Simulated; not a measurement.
## Geometry relaxation of CH$_{5}$FSi

- system: CH$_{5}$FSi
- method: RKS PBE0-D4/def2-TZVP

Figures and captions count atoms from 1; the log counts them from 0 in places.

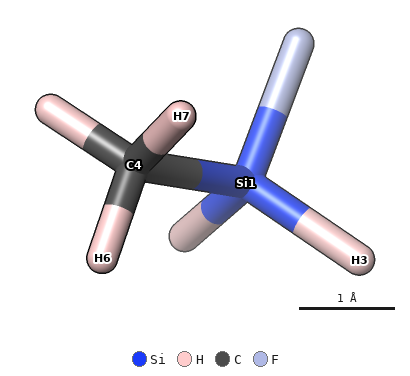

The structure as given in the input (stick view, seen at a tilt; atoms are numbered from 1 in the order of the input). Bond lengths as drawn: C–H 1.09 Å, C–Si 1.85 Å, F–Si 1.62 Å and H–Si 1.48 Å.

## Results in brief

```csv
quantity,value
outcome,converged
total energy,−11709.6079 eV
mean-field energy,−11709.5170 eV
dispersion energy,−0.0909 eV
SCF solution under orbital rotations,stable
largest force (length of the vector) at the end,0.004 eV/Å
dipole moment,1.74 D
hardware,"8 threads of Arm Neoverse V1, 23 GiB of memory available, shared host"
wall time,6 s (CPU time 36 s)
peak memory,0.54 GiB
```

## Input
```yaml
crystal:
  periodic: [false, false, false]
  atoms:
    - {symbol: Si, position_ang: [-0.909775, -1.191150, -0.478528]}
    - {symbol: H, position_ang: [-1.978848, -2.013859, -1.098518]}
    - {symbol: H, position_ang: [-0.413761, -1.853656, 0.751976]}
    - {symbol: C, position_ang: [-1.444594, 0.552086, -0.177672]}
    - {symbol: F, position_ang: [0.321196, -1.190250, -1.530399]}
    - {symbol: H, position_ang: [-2.237432, 0.575421, 0.575383]}
    - {symbol: H, position_ang: [-0.603700, 1.148467, 0.183462]}
    - {symbol: H, position_ang: [-1.829737, 1.009253, -1.091866]}
basis:
  gaussian: {orbitals: def2-TZVP}
hamiltonian: {xc: pbe0, dispersion: d4}
relax: {f_tol: 0.005, max_steps: 200}
```

Run as:
```bash
dft run in.yaml --threads 8 --pin off --events-out ev --progress --plain --max-ram 19148MiB
```

## Log
```
Functional definition: PBE0
  name "PBE0"
  cite "Adamo & Barone, J. Chem. Phys. 110, 6158 (1999) doi:10.1063/1.478522"
  cite "Perdew, Burke & Ernzerhof, Phys. Rev. Lett. 77, 3865 (1996) doi:10.1103/PhysRevLett.77.3865"
  parent pbe
  parameter a = 0.25
  parameter kappa = 0.804
  parameter beta = 0.06672455060314922
  exchange = (1 - a)*pbe_x(kappa = kappa, mu = beta*pi^2/3) + a*exact_x
  correlation = pbe_c(beta = beta)
824 factors; their error is unknown
mean field evaluation 1: about -11703.8138 eV, gradient 5.4e1 eV
mean field evaluation 2: about -11701.3270 eV, gradient 6.3e1 eV
mean field evaluation 4: about -11709.4504 eV, gradient 3.2e0 eV
mean field evaluation 8: about -11709.4707 eV, gradient 3.8e-2 eV
mean field evaluation 16: about -11709.5107 eV, gradient 5.6e-5 eV
mean field -11709.51069359 eV, -430.3165809982 hartree, gradient 5.6e-5 eV, S^2 0.000000; 0 other end points of the search recorded, 0 dependent functions left out
the calculation of the forces begins
reference -11709.51072021 eV, -430.3165819762 hartree; 17, 17 occupied and 112, 112 virtual orbitals, 824 factors
relax step   1: F+E_penalty+E_count = -11709.60155200 eV  Δ(F+E_penalty+E_count) = +0.000e0 eV  max|allowed force component| = 4.460e-1 eV/Å  Δτ_max = 0.0000 Å  (24 SCF iters, accepted)
these checks for a lower state are left out or cut short: starts, cluster_reference, orbital_swaps, neighbouring_geometries, increment
824 factors; their error is unknown
mean field -11709.51483192 eV, -430.3167330787 hartree, gradient 2.4e-5 eV, S^2 0.000000; 0 other end points of the search recorded, 0 dependent functions left out
the calculation of the forces begins
reference -11709.51485856 eV, -430.3167340579 hartree; 17, 17 occupied and 112, 112 virtual orbitals, 824 factors
relax step   2: F+E_penalty+E_count = -11709.60573455 eV  Δ(F+E_penalty+E_count) = -4.183e-3 eV  max|allowed force component| = 2.591e-1 eV/Å  Δτ_max = 0.0111 Å  (29 SCF iters, accepted)
these checks for a lower state are left out or cut short: starts, cluster_reference, orbital_swaps, neighbouring_geometries, increment
824 factors; their error is unknown
mean field -11709.51665322 eV, -430.3168000103 hartree, gradient 2.4e-5 eV, S^2 0.000000; 0 other end points of the search recorded, 0 dependent functions left out
the calculation of the forces begins
reference -11709.51667985 eV, -430.3168009892 hartree; 17, 17 occupied and 112, 112 virtual orbitals, 824 factors
relax step   3: F+E_penalty+E_count = -11709.60758809 eV  Δ(F+E_penalty+E_count) = -1.854e-3 eV  max|allowed force component| = 3.932e-2 eV/Å  Δτ_max = 0.0117 Å  (28 SCF iters, accepted)
these checks for a lower state are left out or cut short: starts, cluster_reference, orbital_swaps, neighbouring_geometries, increment
824 factors; their error is unknown
mean field evaluation 32: about -11709.4746 eV, gradient 2.2e-4 eV
mean field -11709.51678372 eV, -430.3168048063 hartree, gradient 2.4e-5 eV, S^2 0.000000; 0 other end points of the search recorded, 0 dependent functions left out
the calculation of the forces begins
reference -11709.51681036 eV, -430.3168057852 hartree; 17, 17 occupied and 112, 112 virtual orbitals, 824 factors
relax step   4: F+E_penalty+E_count = -11709.60771412 eV  Δ(F+E_penalty+E_count) = -1.260e-4 eV  max|allowed force component| = 1.223e-2 eV/Å  Δτ_max = 0.0048 Å  (29 SCF iters, accepted)
these checks for a lower state are left out or cut short: starts, cluster_reference, orbital_swaps, neighbouring_geometries, increment
824 factors; their error is unknown
mean field -11709.51691057 eV, -430.3168094677 hartree, gradient 2.4e-5 eV, S^2 0.000000; 0 other end points of the search recorded, 0 dependent functions left out
the calculation of the forces begins
reference -11709.51693720 eV, -430.3168104463 hartree; 17, 17 occupied and 112, 112 virtual orbitals, 824 factors
relax step   5: F+E_penalty+E_count = -11709.60783400 eV  Δ(F+E_penalty+E_count) = -1.199e-4 eV  max|allowed force component| = 2.401e-2 eV/Å  Δτ_max = 0.0133 Å  (28 SCF iters, accepted)
these checks for a lower state are left out or cut short: starts, cluster_reference, orbital_swaps, neighbouring_geometries, increment
824 factors; their error is unknown
mean field -11709.51685936 eV, -430.3168075858 hartree, gradient 2.4e-5 eV, S^2 0.000000; 0 other end points of the search recorded, 0 dependent functions left out
the calculation of the forces begins
reference -11709.51688598 eV, -430.3168085643 hartree; 17, 17 occupied and 112, 112 virtual orbitals, 824 factors
relax step   6: F+E_penalty+E_count = -11709.60778881 eV  Δ(F+E_penalty+E_count) = +4.520e-5 eV  max|allowed force component| = 3.301e-2 eV/Å  Δτ_max = 0.0081 Å  (29 SCF iters, rejected (line search))
these checks for a lower state are left out or cut short: starts, cluster_reference, orbital_swaps, neighbouring_geometries, increment
824 factors; their error is unknown
mean field -11709.51693733 eV, -430.3168104512 hartree, gradient 2.4e-5 eV, S^2 0.000000; 0 other end points of the search recorded, 0 dependent functions left out
the calculation of the forces begins
reference -11709.51696396 eV, -430.3168114298 hartree; 17, 17 occupied and 112, 112 virtual orbitals, 824 factors
relax step   7: F+E_penalty+E_count = -11709.60786210 eV  Δ(F+E_penalty+E_count) = -2.810e-5 eV  max|allowed force component| = 1.644e-3 eV/Å  Δτ_max = 0.0039 Å  (29 SCF iters, accepted)
these checks for a lower state are left out or cut short: starts, cluster_reference, orbital_swaps, neighbouring_geometries, increment
824 factors; their error is unknown
mean field evaluation 64: about -11709.5169 eV, gradient 2.4e-5 eV
mean field -11709.51694754 eV, -430.3168108266 hartree, gradient 2.4e-5 eV, S^2 0.000000; 0 other end points of the search recorded, 0 dependent functions left out
the calculation of the forces begins
reference -11709.51697417 eV, -430.3168118052 hartree; 17, 17 occupied and 112, 112 virtual orbitals, 824 factors
relax step   8: F+E_penalty+E_count = -11709.60787027 eV  Δ(F+E_penalty+E_count) = -8.170e-6 eV  max|allowed force component| = 3.276e-3 eV/Å  Δτ_max = 0.0055 Å  (29 SCF iters, accepted)
```

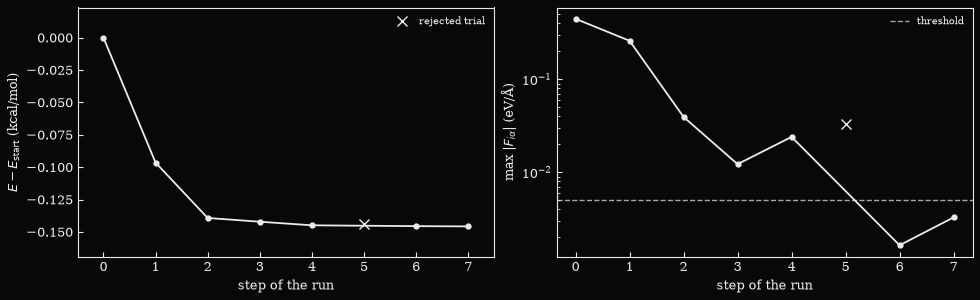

Progress of the relaxation, step by step (the first geometry is step 0 here and step 1 in the log).

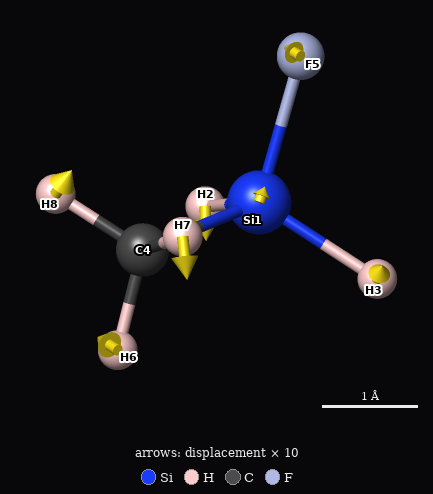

The starting structure with the displacements as yellow arrows, magnified 10 times (ball-and-stick view, seen at a tilt). The two geometries are laid on each other by the best rigid fit. The atom that moves furthest after the best rigid fit is H7 (0.046 Å). By element the largest moves are H 0.046 Å, F 0.029 Å, Si 0.018 Å, C 0.006 Å. Among the contacts that change: Si1–F5 1.619 → 1.604 Å, Si1–C4 1.848 → 1.853 Å. Over 7 geometry steps the energy falls by 0.15 kcal/mol. The largest force component goes from 0.45 to 0.0033 eV/Å. The line search rejected the trial step at point 5 (counted from 0) and went back. (Atoms are counted from 1 in the order of the input.)

```
824 factors; their error is unknown
mean field -11709.51694754 eV, -430.3168108266 hartree, gradient 2.8e-5 eV, S^2 0.000000; 1 other end points of the search recorded, 0 dependent functions left out
the calculation of the forces begins
reference -11709.51697417 eV, -430.3168118052 hartree; 17, 17 occupied and 112, 112 virtual orbitals, 824 factors
Total energy: -11709.60789690 eV, -430.3201531537 hartree
Atom 0 at    -0.897721    -1.195536    -0.490661 Å, force     0.001034    -0.002131     0.003277 eV/Å
Atom 1 at    -1.995974    -2.012672    -1.065887 Å, force    -0.000346     0.001256    -0.000872 eV/Å
Atom 2 at    -0.392674    -1.837759     0.749188 Å, force     0.000335    -0.000027     0.000184 eV/Å
Atom 3 at    -1.440197     0.548960    -0.178786 Å, force    -0.000588     0.000899    -0.000542 eV/Å
Atom 4 at     0.304850    -1.198034    -1.552466 Å, force    -0.000036     0.000846    -0.001031 eV/Å
Atom 5 at    -2.260408     0.561195     0.544758 Å, force     0.000026     0.000143    -0.000247 eV/Å
Atom 6 at    -0.622057     1.148813     0.226180 Å, force    -0.000469    -0.001484    -0.000850 eV/Å
Atom 7 at    -1.792471     1.021346    -1.098487 Å, force     0.000044     0.000499     0.000082 eV/Å
Dipole moment:    -0.246254     0.175101     0.200425 e Å
```

## Trajectory as extended XYZ (Å, eV, eV/Å), 8 frames, from step=1 to step=8
```
8
Properties=species:S:1:pos:R:3:forces:R:3 step=1 energy=-11709.60155
Si   -0.9098   -1.1911   -0.4785    0.4099  -0.1579  -0.4460
H    -1.9788   -2.0139   -1.0985   -0.0498   0.0234   0.0502
H    -0.4138   -1.8537    0.7520   -0.0233   0.0257   0.0562
C    -1.4446    0.5521   -0.1777   -0.0351   0.0162   0.0247
F     0.3212   -1.1903   -1.5304   -0.3011   0.0308   0.2781
H    -2.2374    0.5754    0.5754    0.0147   0.0334   0.0091
H    -0.6037    1.1485    0.1835   -0.0320   0.0296   0.0217
H    -1.8297    1.0093   -1.0919    0.0168  -0.0011   0.0060
8
Properties=species:S:1:pos:R:3:forces:R:3 step=2 energy=-11709.60573
Si   -0.9047   -1.1953   -0.4875    0.2591  -0.0467  -0.2143
H    -1.9872   -2.0119   -1.0925   -0.0063   0.0068   0.0167
H    -0.4145   -1.8436    0.7544   -0.0062  -0.0077   0.0077
C    -1.4431    0.5480   -0.1774   -0.0144   0.0251  -0.0058
F     0.3233   -1.1898   -1.5351   -0.2264   0.0004   0.1877
H    -2.2386    0.5721    0.5727    0.0015  -0.0012  -0.0005
H    -0.6084    1.1486    0.1910   -0.0093   0.0099   0.0087
H    -1.8235    1.0083   -1.0918    0.0021   0.0133  -0.0002
8
Properties=species:S:1:pos:R:3:forces:R:3 step=3 energy=-11709.60759
Si   -0.8983   -1.1963   -0.4903   -0.0393   0.0027   0.0241
H    -1.9895   -2.0105   -1.0825   -0.0037  -0.0019  -0.0006
H    -0.4094   -1.8463    0.7522    0.0039   0.0075  -0.0003
C    -1.4418    0.5482   -0.1794    0.0112   0.0097   0.0090
F     0.3155   -1.1921   -1.5371    0.0351  -0.0056  -0.0300
H    -2.2433    0.5677    0.5644   -0.0071  -0.0077  -0.0025
H    -0.6142    1.1518    0.2006   -0.0016  -0.0008   0.0018
H    -1.8156    1.0138   -1.0940    0.0015  -0.0038  -0.0015
8
Properties=species:S:1:pos:R:3:forces:R:3 step=4 energy=-11709.60771
Si   -0.8987   -1.1963   -0.4909   -0.0084   0.0056   0.0122
H    -1.9912   -2.0110   -1.0803   -0.0002   0.0001   0.0006
H    -0.4067   -1.8427    0.7521    0.0022  -0.0001  -0.0021
C    -1.4413    0.5483   -0.1790    0.0062   0.0054  -0.0003
F     0.3145   -1.1940   -1.5402    0.0067  -0.0043  -0.0093
H    -2.2462    0.5656    0.5613   -0.0042  -0.0047  -0.0023
H    -0.6153    1.1513    0.2053   -0.0030  -0.0027   0.0013
H    -1.8118    1.0150   -1.0944    0.0007   0.0007  -0.0002
8
Properties=species:S:1:pos:R:3:forces:R:3 step=5 energy=-11709.60783
Si   -0.8982   -1.1957   -0.4904    0.0016   0.0017  -0.0076
H    -1.9938   -2.0120   -1.0718   -0.0013   0.0021   0.0017
H    -0.3985   -1.8401    0.7504    0.0009   0.0017   0.0023
C    -1.4403    0.5492   -0.1792   -0.0240  -0.0145   0.0052
F     0.3088   -1.1967   -1.5473    0.0001  -0.0014  -0.0003
H    -2.2546    0.5622    0.5515    0.0090   0.0021  -0.0083
H    -0.6193    1.1498    0.2173    0.0112   0.0101   0.0077
H    -1.8009    1.0196   -1.0968    0.0025  -0.0017  -0.0006
8
Properties=species:S:1:pos:R:3:forces:R:3 step=6 energy=-11709.60779 accepted=F
Si   -0.8978   -1.1952   -0.4918    0.0092  -0.0176   0.0265
H    -1.9959   -2.0115   -1.0673   -0.0032  -0.0044  -0.0065
H    -0.3941   -1.8359    0.7494    0.0028  -0.0082  -0.0033
C    -1.4405    0.5476   -0.1778    0.0122   0.0330  -0.0076
F     0.3061   -1.1980   -1.5522   -0.0054   0.0045  -0.0005
H    -2.2597    0.5625    0.5467   -0.0027  -0.0094  -0.0004
H    -0.6217    1.1486    0.2249   -0.0064  -0.0094  -0.0047
H    -1.7930    1.0183   -1.0980   -0.0065   0.0115  -0.0036
8
Properties=species:S:1:pos:R:3:forces:R:3 step=7 energy=-11709.60786
Si   -0.8978   -1.1957   -0.4905    0.0003   0.0011  -0.0016
H    -1.9950   -2.0115   -1.0696    0.0002  -0.0010   0.0010
H    -0.3959   -1.8390    0.7501    0.0001  -0.0002  -0.0006
C    -1.4404    0.5488   -0.1789   -0.0001   0.0011   0.0004
F     0.3073   -1.1974   -1.5495   -0.0008  -0.0004   0.0004
H    -2.2569    0.5618    0.5487   -0.0003  -0.0001  -0.0003
H    -0.6204    1.1495    0.2210   -0.0007  -0.0001   0.0005
H    -1.7975    1.0197   -1.0975    0.0013  -0.0004   0.0002
8
Properties=species:S:1:pos:R:3:forces:R:3 step=8 energy=-11709.60787
Si   -0.8977   -1.1955   -0.4907    0.0010  -0.0021   0.0033
H    -1.9960   -2.0127   -1.0659   -0.0003   0.0013  -0.0009
H    -0.3927   -1.8378    0.7492    0.0003   0.0000   0.0002
C    -1.4402    0.5490   -0.1788   -0.0006   0.0009  -0.0005
F     0.3049   -1.1980   -1.5525    0.0000   0.0008  -0.0010
H    -2.2604    0.5612    0.5448    0.0000   0.0001  -0.0002
H    -0.6221    1.1488    0.2262   -0.0005  -0.0015  -0.0008
H    -1.7925    1.0213   -1.0985    0.0000   0.0005   0.0001
```

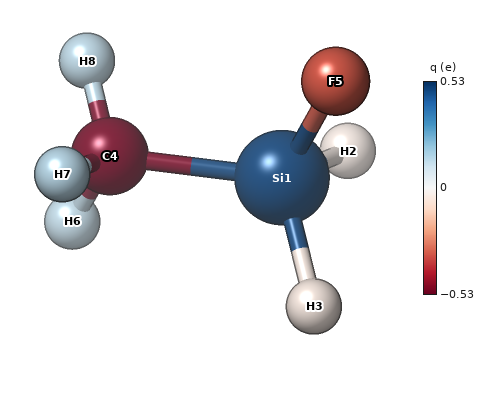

Mulliken charges, as the colour of each atom (ball-and-stick view, seen at a tilt; atoms are numbered from 1 in the order of the input; Mulliken charges depend strongly on the basis). By element: Si +0.49, H −0.05 to +0.15, C −0.51 and F −0.33 e.
